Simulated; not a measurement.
# V_O-H (+1) in a 72-atom cell of SiO2 (P3_121), part 2 of 2

Wanted: the geometry of V_O-H at charge +1 in SiO2 (P3_121), and the states that it brings. We take a cell of 72 host atoms with 1 O taken out and 1 H put in.

Plane-wave PAW DFT, r2SCAN; relaxation and single points of a defect supercell at fixed charge in a uniform background.

So far: The structure; Relaxation, r2SCAN.

## (2) Relaxation, r2SCAN (continued)

Level of this step: plane-wave PAW DFT, r2SCAN; relaxation of all atoms of a defect supercell at fixed charge in a uniform background; PAW set soft_1.

The steps of the relaxation:

```csv
step,energy less that of the first step (eV),largest force component (eV/Å)
1,0.0000,5.2216
2,-2.1528,3.0679
3,-3.6884,0.8517
4,-3.7748,0.2742
5,-3.7864,0.1196
6,-3.7902,0.0359
7,-3.7905,0.0334
8,-3.7908,0.0111
```

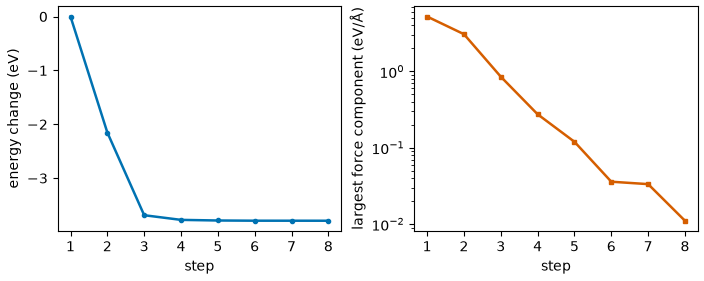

Energy and largest force along the relaxation.

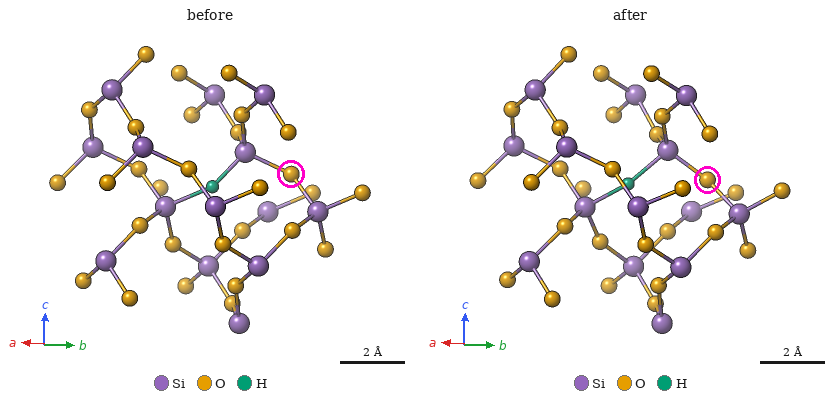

Before and after: the atoms that start within 5 Å of the centre. O33, which moves most, is ringed if it is among them. Bonds to atoms that aren't drawn are left out.

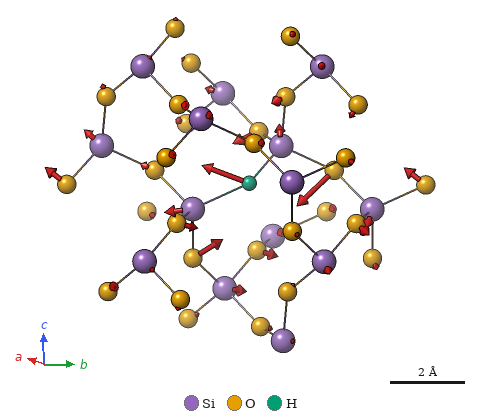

Displacements in the relaxation from the typed sites near the centre, exaggerated, the mean shift taken out; the longest in the cell stands for 0.26 Å. Bonds to atoms that aren't drawn are left out.

The atoms that moved most (Å, from the sites as typed, ahead of the random displacement, the mean shift of all atoms taken out):

```csv
atom,dx,dy,dz,length
O33,0.129,-0.136,-0.181,0.260
H72,0.101,-0.206,0.091,0.247
O4,-0.093,0.103,0.090,0.165
O14,0.065,-0.089,-0.053,0.122
O31,0.028,-0.084,0.074,0.116
Si10,0.030,-0.102,-0.008,0.106
O44,-0.074,0.053,-0.018,0.093
Si2,-0.076,0.047,-0.004,0.089
```

The largest force component ends at 0.0111 eV/Å, within the tolerance of 0.02 eV/Å. The energy fell by 3.79 eV, counted from the randomly displaced start.

The atoms nearest to the centre after the run:

```csv
atom,distance (Å)
H72,0.192
Si29,1.674
Si10,1.712
O33,2.410
O4,2.540
O9,2.575
O14,2.592
O34,2.596
```

Neighbours of the added atoms: H72: Si10 1.63, Si29 1.68, O15 2.50 Å.

## (3) Single point on the relaxed structure

The relaxed structure is kept and the sampling changed to a 2×2×2 shifted mesh. This run also reports how far each state near the gap is spread.

The sampling is now a 2×2×2 shifted mesh.

Input file qp1.point/input.yaml:

```yaml
crystal:
  checkpoint: "../qp1.relax.run"
  host: checkpoint
total_charge: 1
basis:
  ecutwfc: 500
  xc_grid: 2
hamiltonian:
  xc: r2scan
  pseudopotentials: { kind: paw, paw: { folder: soft_1 } }
kpoints:
  mp_grid: { grid: [2, 2, 2], shift: [0.5, 0.5, 0.5] }
scf:
  occupations: { method: fermi_dirac, width: 0.01 }
  max_iter: 80
output:
  forces: true
  eigenvalues: true
  charged_corrections:
    epsilon: [2.49, 2.49, 2.52]
    static_epsilon: [4.64, 4.64, 4.86]
    defect_position: [0.293394, 0.427913, 0.558959]
  eigenstates: { localisation: true }
  populations: true
  band_densities: [{ bands: [v1, v1] }, { bands: [c1, c1] }]
  write_density: true
  write_potential: true
  volumetric_format: npy
checkpoint:
  read: "../qp1.relax.run"
  write: "../qp1.point.run"
  compress: false
  write_wavefunctions: false
  write_every: 100000
```

The run is started by

```
dft run input.yaml --threads 8 --pin off --max-ram 15073MiB --backend cpu --events-out ev --progress --plain --runs-dir out
```

Numbers of over 12 decimals in the logs are rounded to 6 here.

The program printed:

```text
[...]
crystal.checkpoint: the structure is that of <dir>, a `relax` run, at its step 8: its result, under r2scan at a charge of 1 e; 72 atoms read, 0 with a starting moment; crystal.structure_sha256 for this input is
[...]
Crystal: 72 atoms, lattice volume = 908.797 Å³
Basis set: ecut = 500 eV, 23025 PW (Γ), exchange–correlation on 144×144×160 points (8 copies of the dense FFT grid, shifted against one another)
Bands: 261, of which v1, the nominal top of the filled ones, is band 189 counted from 1 (188 counted from 0)
Symmetry: 1 space group operations
[...]
k-points: 4 of 8 (time reversal used)
[...]
Stability of the state it starts from, as read at its close in the unpolarized treatment: not read negative (Ritz values of 1 − χ₀K, real part plus size of imaginary part, from 0.97 to 1.4, by its mixing steps under no symmetry)
[...]
SCF iter   4: F=-42171.691620 eV  HF=-42171.691620 eV  |F-HF|=9.17e-9  |Δ(HF+E_count)|=   2.47e-8  Δρ=1.83e-6  dr2=2.69e-8  dr2_τ=1.42e-9  ethr=2.65e-11  ⟨swp⟩=13.2  Hψ=8344  notcnv=0
SCF 1 converged in 4 iterations: F = -42171.691620 eV  dr2 = 2.69e-8
[...]
SCF converged after 4 iterations
Free energy (F): -42171.691620 eV
[...]
Internal energy: -42171.691620 eV  (E = F + TS)
E sigma→0 (E₀):  -42171.691620 eV
Fermi energy:    4.600843 eV
[...]
--- Forces (eV/Å), atoms counted from 1 ---
  atom   1  Si    -0.00031078    -0.00314995    -0.00147742
  atom   2  Si    -0.00349122    -0.00051994    -0.00108754
  [... 1 atom left out ...]
  atom   4  O      0.00349189    -0.00499617    -0.00126103
  [... 4 atoms left out ...]
  atom   9  O     -0.01231490    -0.00157483     0.01057879
  atom  10  Si     0.00464482    -0.00547602    -0.00379317
  [... 3 atoms left out ...]
  atom  14  O     -0.00512574     0.00109774     0.00022146
  atom  15  O      0.00244938     0.00132519     0.00123027
  [... 9 atoms left out ...]
  atom  25  O      0.00631986     0.00271632     0.00123981
  [... 3 atoms left out ...]
  atom  29  Si    -0.00211318     0.00439027     0.01118451
  [... 3 atoms left out ...]
  atom  33  O      0.00055411    -0.00166902    -0.00198892
  atom  34  O      0.00486328    -0.00515434    -0.00519965
  [... 37 atoms left out ...]
  atom  72  H      0.00071732     0.00887121     0.00002931
  max |Σ_I F_I| component: 9.07e-4 eV/Å
[...]
F Makov-Payne    = n/a  (the rows are of the electrons' constant alone; dft place-levels tells what screens the charge)
[...]
--- Band table (eV) ---
[...]
[... further k-points left out ...]
--- Löwdin populations: 72 sites ---
  site symbol       q [e]
     0     Si      2.1935
     1     Si      2.1858
  [... 1 atom left out ...]
     3      O      6.7680
  [... 4 atoms left out ...]
     8      O      6.7687
     9     Si      2.2658
  [... 3 atoms left out ...]
    13      O      6.7667
    14      O      6.7697
  [... 9 atoms left out ...]
    24      O      6.7927
  [... 3 atoms left out ...]
    28     Si      2.2497
  [... 3 atoms left out ...]
    32      O      6.7645
    33      O      6.7620
  [... 37 atoms left out ...]
    71      H      1.2033
  spilling = 0.013704 (of n_electrons = 378.000000)
--- Band densities, each state counted as filled ---
  window                                       electrons  max residual (eV)  cut levels
  bands: [v1, v1]                               2.000000             3.0e-9           0
  bands: [c1, c1]                               2.000000             1.6e-4           0
```

It took 42 s on 8 threads of Arm Neoverse V2, shared host; peak memory 5.4 GiB; 5.5 min of CPU time.

Under r2SCAN at a 2×2×2 shifted mesh the largest force component on this structure is 0.01 eV/Å.

From eigenstates.tsv, first k-point; energies on the run's zero. The participation number counts the atoms that a state is spread over, of 72; bands count from 0.

```csv
spin,band,energy (eV),occupation,participation,largest share on,share
both,183,1.801,2.00,27.4,O71,0.09
both,184,1.870,2.00,32.6,O5,0.06
both,185,1.882,2.00,30.6,O58,0.07
both,186,1.926,2.00,33.2,O24,0.07
both,187,1.949,2.00,31.6,O17,0.06
both,188,1.970,2.00,25.7,O40,0.08
both,189,7.232,0.00,6.2,H72,0.28
both,190,9.367,0.00,58.2,H72,0.05
both,191,9.780,0.00,19.5,H72,0.18
both,192,9.899,0.00,24.3,H72,0.14
both,193,10.164,0.00,44.7,O9,0.04
```

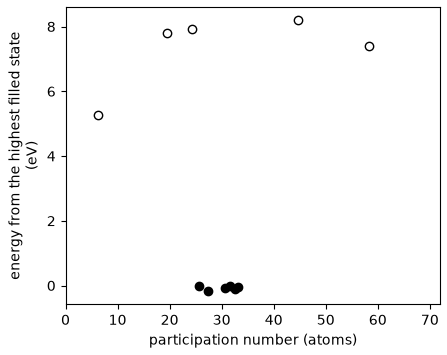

States next to the filling edge at the first k-point: energy against spread. Filled marks are occupied, open marks empty.

Under r2SCAN at the first k-point of a 2×2×2 shifted mesh, the highest filled state is spread over 26 of 72 atoms, and the lowest empty one, 5.26 eV above it, is spread over 6 of 72 atoms.

Löwdin populations of the atoms near the centre, and their excess over far atoms of the same element, which can also hold differences between inequivalent host sites (the log counts sites from 0):

```csv
atom,distance from the centre (Å),electrons,excess
H72,0.19,1.203,-
Si29,1.67,2.250,0.057
Si10,1.71,2.266,0.073
O33,2.41,6.765,-0.023
O4,2.54,6.768,-0.019
O9,2.57,6.769,-0.018
O14,2.59,6.767,-0.020
O34,2.60,6.762,-0.025
```

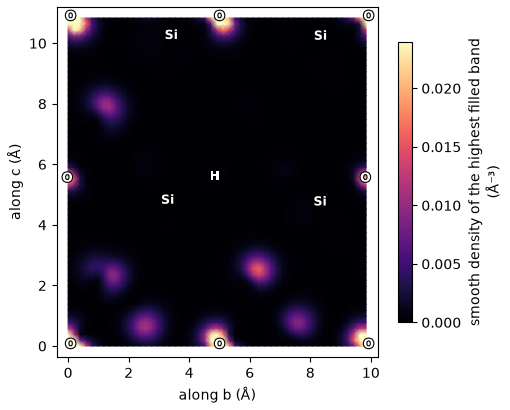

Smooth density of the highest filled band in the bc plane at fractional x = 0.293, through the centre, with atoms of Si and O and H within 0.45 Å of it.

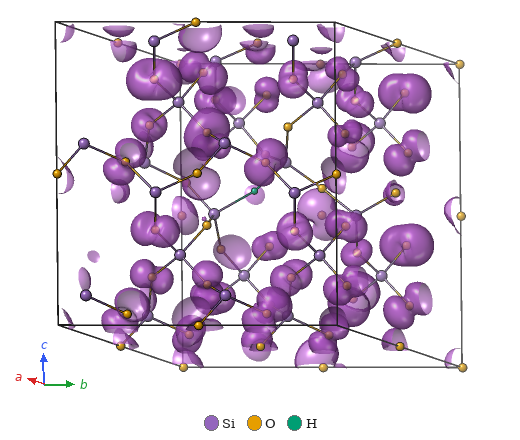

Surface of smooth density of the highest filled band = 0.0076 Å⁻³, which holds about 70 % of the integral of its size. Bonds to atoms that aren't drawn are left out.

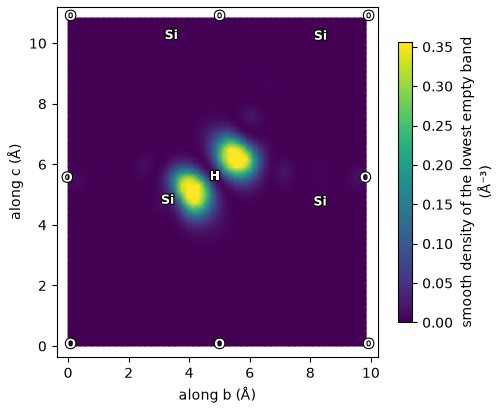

Smooth density of the lowest empty band in the bc plane at fractional x = 0.293, through the centre, with atoms of Si and O and H within 0.45 Å of it.

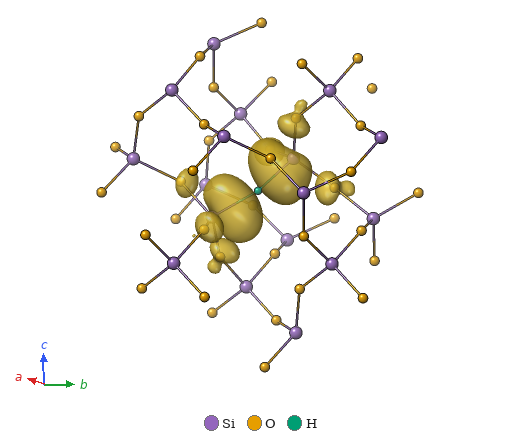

Surface of smooth density of the lowest empty band = 0.041 Å⁻³, which holds about 70 % of the integral of its size. Atoms within 5.5 Å of the centre are drawn. Bonds to atoms that aren't drawn are left out.

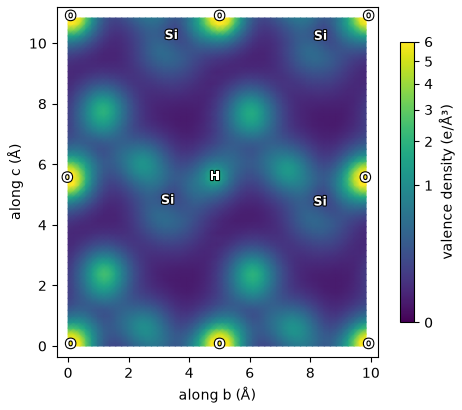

Valence density in the bc plane at fractional x = 0.293, through the centre, with atoms of Si and O and H within 0.45 Å of it. It is the smooth field of the valence electrons, not physical close to the nuclei. The colour scale is stretched toward low values.

From the caveats of place-levels on the r2SCAN run of this state at a 2×2×2 shifted mesh, each cut to its opening words:

- charge +1: its displacements don't fall off away from the defect: farther atoms stand 0.029 Å off the host's places

## (4) Results

| Property | Result |
| --- | --- |
| charge | +1 |
| total moment | none, the run has no spin polarisation |
| energy gained in the first finished relaxation of this state as set up | 3.79 eV, from the start as set up |
| largest displacement from the places given at the start | 0.26 Å |
| atoms nearest to the centre | H 0.19, Si 1.67, Si 1.71, O 2.41, O 2.54, O 2.57, O 2.59, O 2.60 Å |
| correction by place-levels, image charge and alignment (r2SCAN) | 0.34 eV |
| highest filled state at the first k-point | spread over 26 of 72 atoms |
| lowest empty state at the first k-point | 5.26 eV above it, spread over 6 of 72 atoms |

**Reading.** At charge +1 the cell relaxes by 3.79 eV from its start (a figure that depends in part on that start) in its first finished relaxation; after the last one (r2SCAN) atoms stand up to 0.26 Å from the places given at the start; at the first k-point the highest filled state is spread over 26 of 72 atoms and the lowest empty one lies 5.26 eV above it. place-levels (r2SCAN) holds charge +1 at 0 μB (lowest) and 2 μB (4.39 eV over the lowest), and puts (+2/+1) at 0.00 eV (with band filling) and (+1/0) at 4.11 eV above the valence top, with a gap of 6.60 eV. The energy fell by 3.791 eV from the randomly displaced start; against the sites as typed, O33 ends farthest off, by 0.26 Å, once the mean shift is taken out. Against a neutral run at the same places, place-levels reads the difference in charge as narrow (1.21 Å where it is widest against the cell, wide from 1.48 Å); the carrier so read can be that of either run. What this leaves open: r2SCAN makes the gap too small and tends to spread out bound carriers.

[Logs are printed without paths, hosts, clocks, repeated set-up lines and the standing remarks that a program may print on its own settings, such as how far it seeks lower states.]

[Hosts, paths, dates, database ids (printed as entryN), source tags and the programs' standing remarks are cut or masked in the printed files.]

[A defect's name tells the site on which it was built; relaxed atoms can leave that site.]

[For some hosts the program warned that the k-mesh of the response run may be too coarse for force constants and the static dielectric constant; such warnings are not shown here.]
